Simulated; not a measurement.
# The crystal structure of Cs₂Se₃

Cs₂Se₃ in the orthorhombic space group Cmc2₁, with a = 8.029 Å, b = 11.644 Å and c = 8.378 Å. This is the relaxed structure, by r²SCAN.

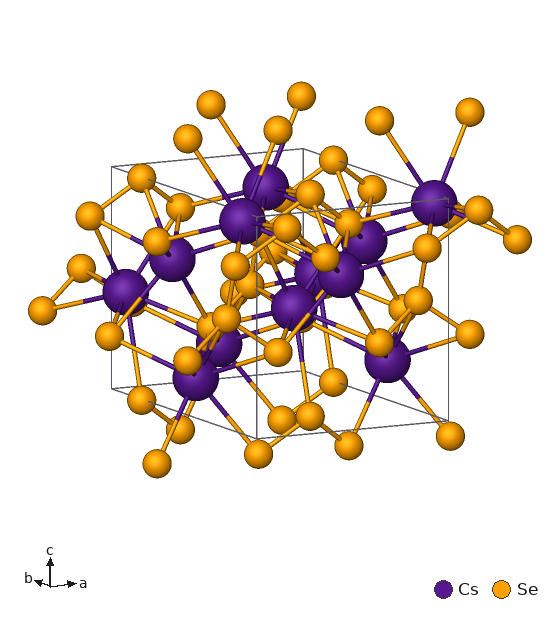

Thin lines mark the conventional cell. Atoms beyond the cell are drawn where they complete the neighbours of those inside.

Of the 8 Cs atoms in the cell, 4 have seven Se neighbours, one at 3.61 Å and six at 3.72–3.77 Å. The other 4 have eight Se neighbours, seven at 3.58–3.75 Å and one at 4.08 Å. Taken together, the bonds run through the whole crystal in three dimensions.

The conventional cell holds 4 formula units in 783.1 Å³, which makes a density of 4.26 g/cm³. Whether Cs₂Se₃ takes this structure at room conditions isn't tested here.

The run (cell relaxation, r2SCAN, Cs2Se3, 10 atoms, k-mesh 4×4×3, cutoff 500 eV) took 2.5 min on 1 thread of Intel Xeon Platinum 8375C at 2.90GHz (Ice Lake), shared host.
